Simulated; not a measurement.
# The vacancy V_Si in Si3N4 (P6_3/m) at charge −3

Wanted: the geometry of V_Si at charge −3 in Si3N4 (P6_3/m), and the states that it brings. We take a cell of 126 host atoms with 1 Si taken out.

Calculated with an electronic-structure code; plane-wave PAW DFT, PBEsol and r2SCAN; relaxation and single points of a defect supercell at fixed charge in a uniform background.

**1. Starting point**

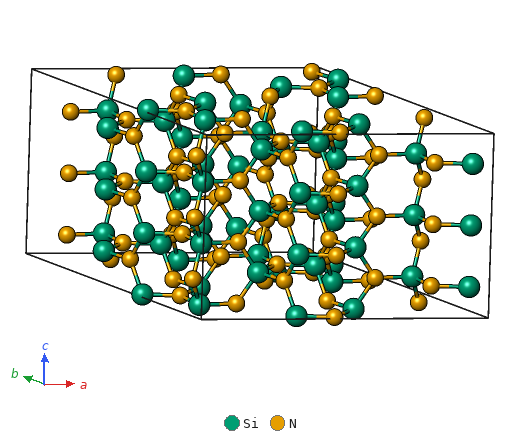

The starting structure, seen slightly off an axis (silicon teal, nitrogen orange). Some periodic images of atoms are drawn too.

The cell holds 125 atoms: 53 Si and 72 N. Its edges and angles: a = 13.206 Å, b = 13.206 Å, c = 8.731 Å, α = 90.0°, β = 90.0°, γ = 120.0°. It derives from Si3N4 (space group P6_3/m). Nearest the centre at fractional (0.353, 0.473, 0.583): N61 at 1.73 Å, N112 at 1.74 Å, N70 at 1.74 Å, N66 at 1.74 Å, Si85 at 2.91 Å, Si2 at 2.91 Å, Si55 at 3.00 Å, Si51 at 3.00 Å. The cell carries charge −3.

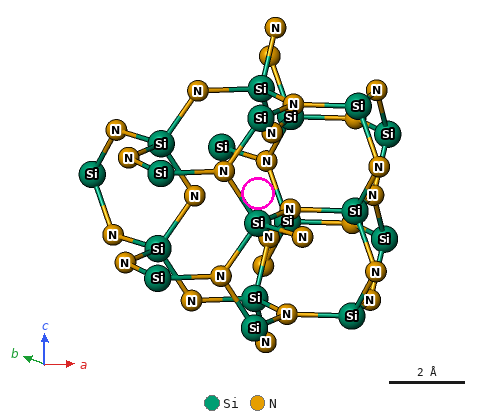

The atoms within 5 Å of the centre. A ring marks the centre wherever it is empty.

The host's dielectric constants go in as inputs: (4.29, 4.29, 4.37) for the electrons alone, (8.29, 8.29, 8.25) with the ions, from a response run on this crystal (DFPT, PBEsol) at that run's own cell.

The cell's shortest repeat is 8.7 Å.

Spin is on, and the cell's moment is fixed at 1 μB.

**2. Relaxation, PBEsol**

Each atom starts 0.05 Å or so off its site in a random direction: a symmetric start keeps its symmetry, and would miss off-centre moves and Jahn–Teller distortions. Forces are taken at one point at (¼, ¼, ¼). The cell holds 3 electrons more than the neutral one, with a uniform background that keeps it neutral on the whole. The electron count is odd, so at least one spin is unpaired; this run locks the moment at 1 μB.

qm3_M1.relax/input.yaml

```yaml
crystal:
  lattice:
    - [11.43668588, 6.60297367, 0.0]
    - [-11.43668588, 6.60297367, 0.0]
    - [0.0, 0.0, 8.73076733]
  atoms:
    - { symbol: Si, position: [0.01950046, 0.80655545, 0.25] }
    - { symbol: Si, position: [0.3528338, 0.47322211, 0.25] }
    - { symbol: Si, position: [0.68616713, 0.13988878, 0.25] }
    - { symbol: Si, position: [0.21294502, 0.01950046, 0.08333333] }
    - { symbol: Si, position: [0.54627835, 0.68616713, 0.08333333] }
    - { symbol: Si, position: [0.87961168, 0.3528338, 0.08333333] }
    - { symbol: Si, position: [0.13988878, 0.45372165, 0.08333333] }
    - { symbol: Si, position: [0.47322211, 0.12038832, 0.08333333] }
    - { symbol: Si, position: [0.80655545, 0.78705498, 0.08333333] }
    - { symbol: Si, position: [0.19344455, 0.21294502, 0.25] }
    - { symbol: Si, position: [0.52677789, 0.87961168, 0.25] }
    - { symbol: Si, position: [0.86011122, 0.54627835, 0.25] }
    - { symbol: Si, position: [0.12038832, 0.6471662, 0.25] }
    - { symbol: Si, position: [0.45372165, 0.31383287, 0.25] }
    - { symbol: Si, position: [0.78705498, 0.98049954, 0.25] }
    - { symbol: Si, position: [0.31383287, 0.86011122, 0.08333333] }
    - { symbol: Si, position: [0.6471662, 0.52677789, 0.08333333] }
    - { symbol: Si, position: [0.98049954, 0.19344455, 0.08333333] }
    - { symbol: "N", position: [0.0, 0.66666667, 0.25] }
    - { symbol: "N", position: [0.33333333, 0.33333333, 0.25] }
    - { symbol: "N", position: [0.66666667, 0.0, 0.25] }
    - { symbol: "N", position: [0.0, 0.33333333, 0.08333333] }
    - { symbol: "N", position: [0.33333333, 0.0, 0.08333333] }
    - { symbol: "N", position: [0.66666667, 0.66666667, 0.08333333] }
    - { symbol: "N", position: [0.21345843, 0.45653274, 0.25] }
    - { symbol: "N", position: [0.54679176, 0.12319941, 0.25] }
    - { symbol: "N", position: [0.8801251, 0.78986608, 0.25] }
    - { symbol: "N", position: [0.09025902, 0.8801251, 0.08333333] }
    - { symbol: "N", position: [0.42359235, 0.54679176, 0.08333333] }
    - { symbol: "N", position: [0.75692569, 0.21345843, 0.08333333] }
    - { symbol: "N", position: [0.12319941, 0.57640765, 0.08333333] }
    - { symbol: "N", position: [0.45653274, 0.24307431, 0.08333333] }
    - { symbol: "N", position: [0.78986608, 0.90974098, 0.08333333] }
    - { symbol: "N", position: [0.21013392, 0.09025902, 0.25] }
    - { symbol: "N", position: [0.54346726, 0.75692569, 0.25] }
    - { symbol: "N", position: [0.87680059, 0.42359235, 0.25] }
    - { symbol: "N", position: [0.1198749, 0.21013392, 0.08333333] }
    - { symbol: "N", position: [0.45320824, 0.87680059, 0.08333333] }
    - { symbol: "N", position: [0.78654157, 0.54346726, 0.08333333] }
    - { symbol: "N", position: [0.24307431, 0.78654157, 0.25] }
    - { symbol: "N", position: [0.57640765, 0.45320824, 0.25] }
    - { symbol: "N", position: [0.90974098, 0.1198749, 0.25] }
    - { symbol: Si, position: [0.01950046, 0.80655545, 0.58333333] }
    - { symbol: Si, position: [0.68616713, 0.13988878, 0.58333333] }
    - { symbol: Si, position: [0.21294502, 0.01950046, 0.41666667] }
    - { symbol: Si, position: [0.54627835, 0.68616713, 0.41666667] }
    - { symbol: Si, position: [0.87961168, 0.3528338, 0.41666667] }
    - { symbol: Si, position: [0.13988878, 0.45372165, 0.41666667] }
    - { symbol: Si, position: [0.47322211, 0.12038832, 0.41666667] }
    - { symbol: Si, position: [0.80655545, 0.78705498, 0.41666667] }
    - { symbol: Si, position: [0.19344455, 0.21294502, 0.58333333] }
    - { symbol: Si, position: [0.52677789, 0.87961168, 0.58333333] }
    - { symbol: Si, position: [0.86011122, 0.54627835, 0.58333333] }
    - { symbol: Si, position: [0.12038832, 0.6471662, 0.58333333] }
    - { symbol: Si, position: [0.45372165, 0.31383287, 0.58333333] }
    - { symbol: Si, position: [0.78705498, 0.98049954, 0.58333333] }
    - { symbol: Si, position: [0.31383287, 0.86011122, 0.41666667] }
    - { symbol: Si, position: [0.6471662, 0.52677789, 0.41666667] }
    - { symbol: Si, position: [0.98049954, 0.19344455, 0.41666667] }
    - { symbol: "N", position: [0.0, 0.66666667, 0.58333333] }
    - { symbol: "N", position: [0.33333333, 0.33333333, 0.58333333] }
    - { symbol: "N", position: [0.66666667, 0.0, 0.58333333] }
    - { symbol: "N", position: [0.0, 0.33333333, 0.41666667] }
    - { symbol: "N", position: [0.33333333, 0.0, 0.41666667] }
    - { symbol: "N", position: [0.66666667, 0.66666667, 0.41666667] }
    - { symbol: "N", position: [0.21345843, 0.45653274, 0.58333333] }
    - { symbol: "N", position: [0.54679176, 0.12319941, 0.58333333] }
    - { symbol: "N", position: [0.8801251, 0.78986608, 0.58333333] }
    - { symbol: "N", position: [0.09025902, 0.8801251, 0.41666667] }
    - { symbol: "N", position: [0.42359235, 0.54679176, 0.41666667] }
    - { symbol: "N", position: [0.75692569, 0.21345843, 0.41666667] }
    - { symbol: "N", position: [0.12319941, 0.57640765, 0.41666667] }
    - { symbol: "N", position: [0.45653274, 0.24307431, 0.41666667] }
    - { symbol: "N", position: [0.78986608, 0.90974098, 0.41666667] }
    - { symbol: "N", position: [0.21013392, 0.09025902, 0.58333333] }
    - { symbol: "N", position: [0.54346726, 0.75692569, 0.58333333] }
    - { symbol: "N", position: [0.87680059, 0.42359235, 0.58333333] }
    - { symbol: "N", position: [0.1198749, 0.21013392, 0.41666667] }
    - { symbol: "N", position: [0.45320824, 0.87680059, 0.41666667] }
    - { symbol: "N", position: [0.78654157, 0.54346726, 0.41666667] }
    - { symbol: "N", position: [0.24307431, 0.78654157, 0.58333333] }
    - { symbol: "N", position: [0.57640765, 0.45320824, 0.58333333] }
    - { symbol: "N", position: [0.90974098, 0.1198749, 0.58333333] }
    - { symbol: Si, position: [0.01950046, 0.80655545, 0.91666667] }
    - { symbol: Si, position: [0.3528338, 0.47322211, 0.91666667] }
    - { symbol: Si, position: [0.68616713, 0.13988878, 0.91666667] }
    - { symbol: Si, position: [0.21294502, 0.01950046, 0.75] }
    - { symbol: Si, position: [0.54627835, 0.68616713, 0.75] }
    - { symbol: Si, position: [0.87961168, 0.3528338, 0.75] }
    - { symbol: Si, position: [0.13988878, 0.45372165, 0.75] }
    - { symbol: Si, position: [0.47322211, 0.12038832, 0.75] }
    - { symbol: Si, position: [0.80655545, 0.78705498, 0.75] }
    - { symbol: Si, position: [0.19344455, 0.21294502, 0.91666667] }
    - { symbol: Si, position: [0.52677789, 0.87961168, 0.91666667] }
    - { symbol: Si, position: [0.86011122, 0.54627835, 0.91666667] }
    - { symbol: Si, position: [0.12038832, 0.6471662, 0.91666667] }
    - { symbol: Si, position: [0.45372165, 0.31383287, 0.91666667] }
    - { symbol: Si, position: [0.78705498, 0.98049954, 0.91666667] }
    - { symbol: Si, position: [0.31383287, 0.86011122, 0.75] }
    - { symbol: Si, position: [0.6471662, 0.52677789, 0.75] }
    - { symbol: Si, position: [0.98049954, 0.19344455, 0.75] }
    - { symbol: "N", position: [0.0, 0.66666667, 0.91666667] }
    - { symbol: "N", position: [0.33333333, 0.33333333, 0.91666667] }
    - { symbol: "N", position: [0.66666667, 0.0, 0.91666667] }
    - { symbol: "N", position: [0.0, 0.33333333, 0.75] }
    - { symbol: "N", position: [0.33333333, 0.0, 0.75] }
    - { symbol: "N", position: [0.66666667, 0.66666667, 0.75] }
    - { symbol: "N", position: [0.21345843, 0.45653274, 0.91666667] }
    - { symbol: "N", position: [0.54679176, 0.12319941, 0.91666667] }
    - { symbol: "N", position: [0.8801251, 0.78986608, 0.91666667] }
    - { symbol: "N", position: [0.09025902, 0.8801251, 0.75] }
    - { symbol: "N", position: [0.42359235, 0.54679176, 0.75] }
    - { symbol: "N", position: [0.75692569, 0.21345843, 0.75] }
    - { symbol: "N", position: [0.12319941, 0.57640765, 0.75] }
    - { symbol: "N", position: [0.45653274, 0.24307431, 0.75] }
    - { symbol: "N", position: [0.78986608, 0.90974098, 0.75] }
    - { symbol: "N", position: [0.21013392, 0.09025902, 0.91666667] }
    - { symbol: "N", position: [0.54346726, 0.75692569, 0.91666667] }
    - { symbol: "N", position: [0.87680059, 0.42359235, 0.91666667] }
    - { symbol: "N", position: [0.1198749, 0.21013392, 0.75] }
    - { symbol: "N", position: [0.45320824, 0.87680059, 0.75] }
    - { symbol: "N", position: [0.78654157, 0.54346726, 0.75] }
    - { symbol: "N", position: [0.24307431, 0.78654157, 0.91666667] }
    - { symbol: "N", position: [0.57640765, 0.45320824, 0.91666667] }
    - { symbol: "N", position: [0.90974098, 0.1198749, 0.91666667] }
  host:
    repeats: [1, 1, 3]
    atoms:
      - { symbol: Si, position: [0.01950046, 0.80655545, 0.75] }
      - { symbol: Si, position: [0.3528338, 0.47322211, 0.75] }
      # ... 40 more atoms of the perfect host
total_charge: -3
basis:
  ecutwfc: 420
  xc_grid: 2
hamiltonian:
  xc: pbesol
  pseudopotentials: { kind: paw, paw: { folder: soft_1 }, xc_functional: pbe }
kpoints:
  mp_grid: { grid: [1, 1, 1], shift: [0.25, 0.25, 0.25] }
magnetization:
  spin_polarized: true
  initial_magnetization: 1
  spin_locking: { lock_magnetization: hard }
scf:
  occupations: { method: fixed }
  max_iter: 100
output:
  forces: true
  charged_corrections:
    epsilon: [4.29, 4.29, 4.37]
    static_epsilon: [8.29, 8.29, 8.25]
    defect_position: [0.352834, 0.473222, 0.583333]
relax:
  f_tol: 0.02
  max_steps: 80
  random_displacement: { amplitude: 0.05, seed: 8735 }
checkpoint:
  write: "../qm3_M1.relax.run"
  compress: false
  write_wavefunctions: true
  write_every: 100000
```

Run with:

```sh
$ dft run input.yaml --threads 4 --pin off --max-ram 15073MiB --backend cpu --events-out ev --progress --plain --runs-dir out
```

Numbers of over 12 decimals in the logs are rounded to 6 here.

The log of the run:

```text
[... repeated set-up lines and file paths are left out, and long positions are rounded to six places ...]
Engine: dft, aarch64-unknown-linux-gnu
Pseudopotentials: kind: paw
Pseudopotential: Si, paw, valence charge 4, recommended cutoff 420 eV (normal), soft_1/Si.paw
Pseudopotential: N, paw, valence charge 5, recommended cutoff 420 eV (normal), soft_1/N.paw
Functional definition: PBEsol
  exchange = pbesol_x
  correlation = pbesol_c
Crystal: 125 atoms, lattice volume = 1318.628 Å³
Basis set: ecut = 420 eV, 25805 PW (Γ), exchange–correlation on 180×180×120 points (8 copies of the dense FFT grid, shifted against one another)
Bands: 413, of which v1, the nominal top of the filled ones, is band 288 counted from 1 (287 counted from 0)
Symmetry: 1 space group operations
k-points: 1
Non-local potential: Si, projectors of the file, l = 0: 2, l = 1: 2, l = 2: 1
Non-local potential: N, projectors of the file, l = 0: 2, l = 1: 2, l = 2: 1
PAW form: soft (Blöchl's): semilocal exchange-correlation on the pseudo side does not see the compensation charge
PAW frozen core: Si, regenerated for the run's functional, and the local potential with it (the file was generated under x = pbe(κ = 0.804, μ = 0.219515), c = pbe(β = 0.066725))
PAW frozen core: N, regenerated for the run's functional, and the local potential with it (the file was generated under x = pbe(κ = 0.804, μ = 0.219515), c = pbe(β = 0.066725))
PAW one-centre angular grid: Si, 110 points (default); XC on 64 Gauss nodes
PAW one-centre angular grid: N, 110 points (default); XC on 64 Gauss nodes
Initial density: superposition of atomic densities (chi_scale 0.1, normalization cell, long waves kept (reshape's long-wave potential 0.21 eV rms))
Starting moments: Σ|m| = 1 μB on 125 of 125 sites
Initial wavefunctions: pseudopotential atomic-orbital guess
Functional: x = pbesol(κ = 0.804, μ = 0.123457), c = pbesol(β = 0.046)
SCF iter   1: F=—  HF=-60386.915278 eV  |F-HF|=—  |Δ(HF+E_count)|=         —  Δρ=7.08e-2 (↑7.08e-2 ↓7.06e-2)  dr2=2.81e2  dr2_m=2.37e-1  M=1.000 μB ∫|m|=1.028 μB  β_m=0.30  ethr=3.10e-3  ⟨swp⟩=6.0  Hψ=3282  notcnv=0  defer=242
preconditioner: auto → Resta (q_TF=auto, 2.376 Å⁻¹)  ε∞=3.6  [insulator: Δε(μ)=0.081 eV  Ē_g=15.204 eV  n_scr=282 (ndim 8)  ℏωp=24.5 eV  f_vac=0.010  ε∞_Penn≈3.6]
spin=Collinear: Resta preconditioning applied to the charge; magnetization (m = ρ↑ − ρ↓) channel mixes plain (no charge-response kernel on spin).
SCF iter   2: F=—  HF=-60320.186182 eV  |F-HF|=—  |Δ(HF+E_count)|=    6.67e1  Δρ=3.71e-2 (↑3.66e-2 ↓3.71e-2)  dr2=7.30e1  dr2_m=1.78e-1  M=1.000 μB ∫|m|=1.037 μB  β_m=0.44  ethr=3.10e-3  ⟨swp⟩=3.0  Hψ=1431  notcnv=0  defer=242
SCF iter   3: F=—  HF=-60301.132364 eV  |F-HF|=—  |Δ(HF+E_count)|=    1.91e1  Δρ=1.88e-2 (↑1.45e-2 ↓1.88e-2)  dr2=1.02e1  dr2_m=2.74e-1  M=1.000 μB ∫|m|=1.108 μB  β_m=0.50  ethr=3.10e-3  ⟨swp⟩=3.0  Hψ=1417  notcnv=0  defer=243
SCF iter   4: F=—  HF=-60299.745594 eV  |F-HF|=—  |Δ(HF+E_count)|=    1.39e0  Δρ=1.05e-2 (↑8.02e-3 ↓1.05e-2)  dr2=3.63e0  dr2_m=8.83e-2  M=1.000 μB ∫|m|=1.072 μB  β_m=0.52  ethr=1.78e-3  ⟨swp⟩=2.5  Hψ=1283  notcnv=0  defer=246
SCF iter   5: F=—  HF=-60299.400633 eV  |F-HF|=—  |Δ(HF+E_count)|=   3.45e-1  Δρ=6.39e-3 (↑2.65e-3 ↓6.39e-3)  dr2=8.79e-1  dr2_m=9.09e-2  M=1.000 μB ∫|m|=1.082 μB  β_m=0.46  ethr=6.31e-4  ⟨swp⟩=2.5  Hψ=1157  notcnv=0  defer=247
SCF iter   6: F=—  HF=-60299.348980 eV  |F-HF|=—  |Δ(HF+E_count)|=   5.17e-2  Δρ=2.76e-3 (↑1.15e-3 ↓2.76e-3)  dr2=1.89e-1  dr2_m=2.20e-2  M=1.000 μB ∫|m|=1.073 μB  β_m=0.50  ethr=1.53e-4  ⟨swp⟩=2.5  Hψ=942  notcnv=0  defer=247
SCF iter   7: F=—  HF=-60299.369261 eV  |F-HF|=—  |Δ(HF+E_count)|=   2.03e-2  Δρ=2.89e-3 (↑6.24e-4 ↓2.89e-3)  dr2=1.65e-1  dr2_m=2.35e-2  M=1.000 μB ∫|m|=1.081 μB  β_m=0.49  ethr=3.28e-5  ⟨swp⟩=2.5  Hψ=1157  notcnv=0  defer=247
[...]
Stability checked in part: among states of this total moment the steps that led to this state did not find it unstable. No probe was made; neither looks for a lower state of another moment (fixed_total_moment; see scf.lower_state_search)
Magnetization: 1.0000 μB (288.0000 up, 287.0000 down)
Absolute magnetization: 1.0827 μB (∫|ρ↑−ρ↓|, with the PAW one-centre terms)
Spin contamination: 0.0026 ħ² per cell (⟨S²⟩ above its minimum at these occupations)
Per-site moments (μB) at R_I (Å): [(6.942059472876403e-5, 0.712319), (0.000380029, 0.676815), (5.860021096849618e-5, 0.713242), [... 122 left out ...]
Free energy (F): -60306.022671 eV
Harris-Foulkes:  -60306.022671 eV  (|F-HF|=2.41e-9)
Internal energy: -60306.022671 eV  (E = F + TS)
E sigma→0 (E₀):  -60306.022671 eV
Fermi energy:    8.601850 (↑ 8.444325, ↓ 8.601850) eV
--- Per-component energies (eV) ---
  E_band       = 414.105450
  E_kinetic    = 11945.032841
  E_local      = -18445.586817  (includes V_loc(G=0)·N_el)
  E_nonlocal   = 3663.817255
  E_hartree    = 6483.053251
  E_xc         = -7344.047874
  E_vxc        = -8117.004583  (∫ρ·V_xc dr)
  E_paw        = -35299.257416  (= ΣΔE_a)
  E_vpaw       = -1598.324821  (= ΣTr[D̂ρ^β])
  E_aug_tail   = 0.064520  (compensation charges beyond the density's cutoff)
  E_ewald      = -21312.794261
  E_core_change = 3.695832  (= ΣΔE_core)
  E_smearing   = -0.000000  (= −TS)
  E_closure    = -0.000000  (closes the sum)
  E_deformation_potential = -48.262295  (in the stress; not in F)
  Σ components = -60306.022671   (vs F -60306.022671, Δ=0.00e0)
--- Forces (eV/Å), atoms counted from 1 ---
  atom   1  Si    -0.00055081    -0.00153188    -0.00212813
  atom   2  Si     0.00395105    -0.00066000    -0.00027054
  [... 43 atoms left out ...]
  atom  46  Si    -0.00575818    -0.00257185     0.00129802
  [... 4 atoms left out ...]
  atom  51  Si    -0.01190788    -0.00967408     0.00128856
  [... 3 atoms left out ...]
  atom  55  Si     0.01193456     0.00962539     0.00238967
  [... 5 atoms left out ...]
  atom  61  N     -0.00028195     0.00381770    -0.00139073
  [... 4 atoms left out ...]
  atom  66  N      0.00815245     0.00295255    -0.00036657
  [... 3 atoms left out ...]
  atom  70  N     -0.00180433     0.00168619     0.00101712
  [... 14 atoms left out ...]
  atom  85  Si    -0.00082164    -0.00264080     0.00651171
  [... 2 atoms left out ...]
  atom  88  Si    -0.00502913     0.00690436    -0.00465380
  [... 23 atoms left out ...]
  atom 112  N      0.00233530    -0.00011816     0.00007218
  [... 13 atoms left out ...]
  max |Σ_I F_I| component: 3.93e-5 eV/Å
--- Charged-cell corrections in eV (Makov–Payne, q = -3.000 e, ε = [8.290, 8.290, 8.250]) ---
  F (periodic)     = -60306.022671  (uncorrected; the corrections below are reported, never added to it)
  E_corr1          = +1.964605  (monopole, q²α_M/2ε̄L, of the cell on which ε is isotropic)
  F Makov-Payne    = -60304.058066  (F + E_corr1; no measured alignment; for a localised charge, not one spread in a band: unchecked)
  no potential alignment in this run, which stands beside a crystal: run the host's input off dft write-host-input, and read the two finished runs by dft place-levels (neither reads a slab, a wire or a sheet, whose cell leaves a vacuum)
--- Band table (eV) ---
  k-point 0 ↑: bands = ["-10.1555", "-10.0284", "-9.7709", "-9.5165", [... 405 left out ...] "16.9752", "16.9857", "17.0251", "17.0487"]
  k-point 0 ↓: bands = ["-10.1540", "-10.0274", "-9.7671", "-9.5150", [... 405 left out ...] "16.9806", "16.9895", "17.0283", "17.0524"]
--- Relaxed structure (8 steps of the walk, 7 accepted, 0 SCFs on fresh bases) ---
  F+E_penalty+E_count = -60306.02267117 eV   max|allowed force component| = 1.193e-2 eV/Å
  atoms:
    - { symbol: Si, position: [0.019465, 0.806386, 0.249269] }
    - { symbol: Si, position: [0.352627, 0.473470, 0.256411] }
    [... 43 atoms left out ...]
    - { symbol: Si, position: [0.543515, 0.681907, 0.415766] }
    [... 4 atoms left out ...]
    - { symbol: Si, position: [0.195652, 0.218102, 0.583106] }
    [... 3 atoms left out ...]
    - { symbol: Si, position: [0.452129, 0.316770, 0.583111] }
    [... 5 atoms left out ...]
    - { symbol: N, position: [0.332164, 0.325569, 0.583160] }
    [... 4 atoms left out ...]
    - { symbol: N, position: [0.206140, 0.452479, 0.583106] }
    [... 3 atoms left out ...]
    - { symbol: N, position: [0.436273, 0.546347, 0.401687] }
    [... 14 atoms left out ...]
    - { symbol: Si, position: [0.352598, 0.473460, 0.909768] }
    [... 2 atoms left out ...]
    - { symbol: Si, position: [0.543446, 0.681883, 0.750392] }
    [... 23 atoms left out ...]
    - { symbol: N, position: [0.436085, 0.546369, 0.764386] }
    [... 13 atoms left out ...]
[key lines of the parts left out:]
SCF converged after 9 iterations
```

Run time: 10 min. Hardware: 4 threads of Arm Neoverse V2, shared host; peak memory 5.5 GiB; 40 min of CPU time.

(Continued in part 2 of 2.)

[Logs are printed without paths, hosts, clocks, repeated set-up lines and the standing remarks that a program may print on its own settings, such as how far it seeks lower states.]

[Hosts, paths, dates, database ids (printed as entryN), source tags and the programs' standing remarks are cut or masked in the printed files.]

[A defect's name tells the site on which it was built; relaxed atoms can leave that site.]

[For some hosts the program warned that the k-mesh of the response run may be too coarse for force constants and the static dielectric constant; such warnings are not shown here.]
